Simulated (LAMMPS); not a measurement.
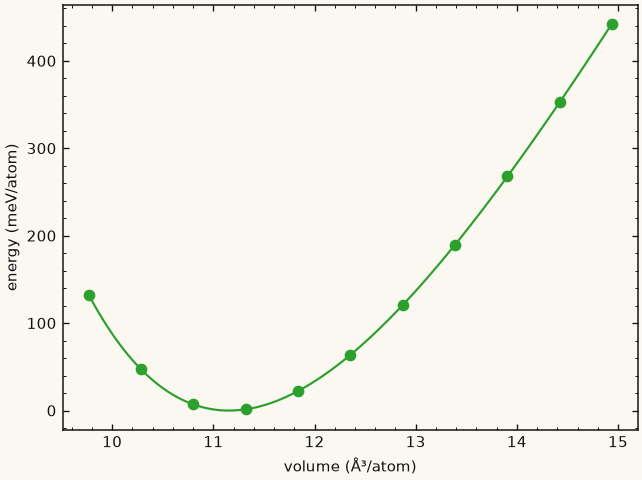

The figure shows the energy against volume for FeNi, space group P4/mmm (No. 123).

The given structure:
```cif
data_structure
_symmetry_space_group_name_H-M 'P 1'
_symmetry_Int_Tables_number 1
_cell_length_a 2.5330
_cell_length_b 2.5330
_cell_length_c 3.5820
_cell_angle_alpha 90.000
_cell_angle_beta 90.000
_cell_angle_gamma 90.000
_cell_volume 22.98
loop_
_atom_site_label
_atom_site_type_symbol
_atom_site_fract_x
_atom_site_fract_y
_atom_site_fract_z
_atom_site_occupancy
Ni1 Ni 0.50000 0.50000 0.50000 1
Fe1 Fe 0.00000 0.00000 0.00000 1
```

Method: interatomic potential or force field; energies at scaled volumes of the given cell, shape and fractions fixed unless a setting frees them, counted from the fit's minimum, third-order Birch-Murnaghan fit (LAMMPS 22 Jul 2025 update 4).

- method: MEAM
- potentials: library.meam

From this curve and the settings, what does the calculation give for the pressure at the same points?

The pressure falls from 34.32 GPa at volume 9.77 Å³/atom to −28.28 GPa at 14.94 Å³/atom, and changes sign near 11.17 Å³/atom.

```
volume (Å³/atom)  pressure (GPa)
            9.77           34.32
           10.28           18.79
           10.80            6.73
           11.32           -2.64
           11.84           -9.89
           12.35          -15.47
           12.87          -19.74
           13.39          -22.97
           13.90          -25.36
           14.42          -27.08
           14.94          -28.28
```

Limits of the calculation: cross terms by mixing rule; shape and atomic fractions are frozen while scaling, which makes layered, chain and framework solids too stiff.

Cost: the LAMMPS run behind this took 0.09 s (wall time) on one thread of Arm Neoverse V2. Launch command: `lmp -in in.lammps -log none -nocite`. The host was shared, so the time is rough.
